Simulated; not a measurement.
# Ba on the Al site in AlP: how the atoms around it move

Ba on the Al site in AlP, a crystal with space group F4̄3m: charge state −1, in a supercell of 54 atoms. The atoms were relaxed with r²SCAN.

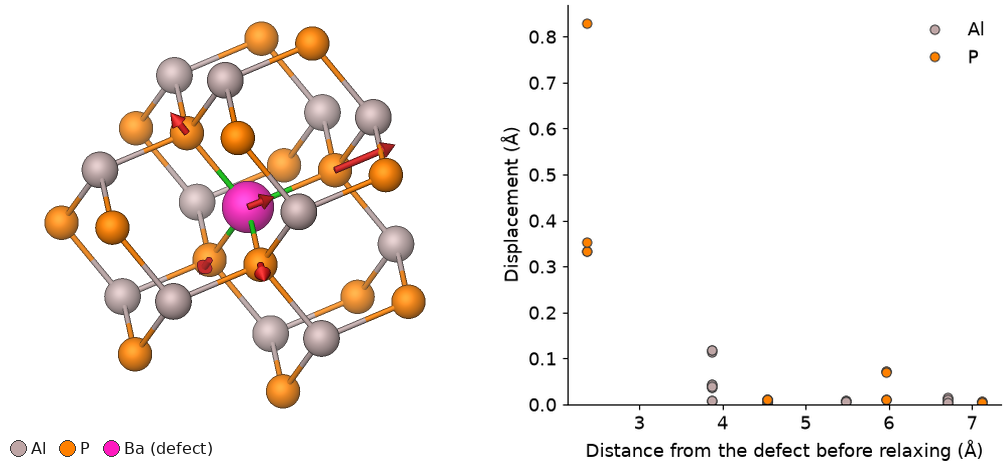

Left: the surroundings of the defect before relaxing, with arrows 2 times as long as the displacements. Right: how far each other atom moves.

The nearest neighbours of the Ba atom are four P. Their distance from it grows from 2.37 to 2.85 Å on average. Ba itself leaves the site's centre by 0.36 Å. The largest displacement of another atom is 0.83 Å; beyond 5.8 Å, half the shortest distance between a defect and its periodic image, no atom moves by more than 0.08 Å.

Measured cost: 6 min on 4 threads of Arm Neoverse V2, shared host (relaxation of atoms, r2SCAN, BaAl26P27, 54 atoms, charge -1, k-mesh 2×2×2, cutoff 500 eV).
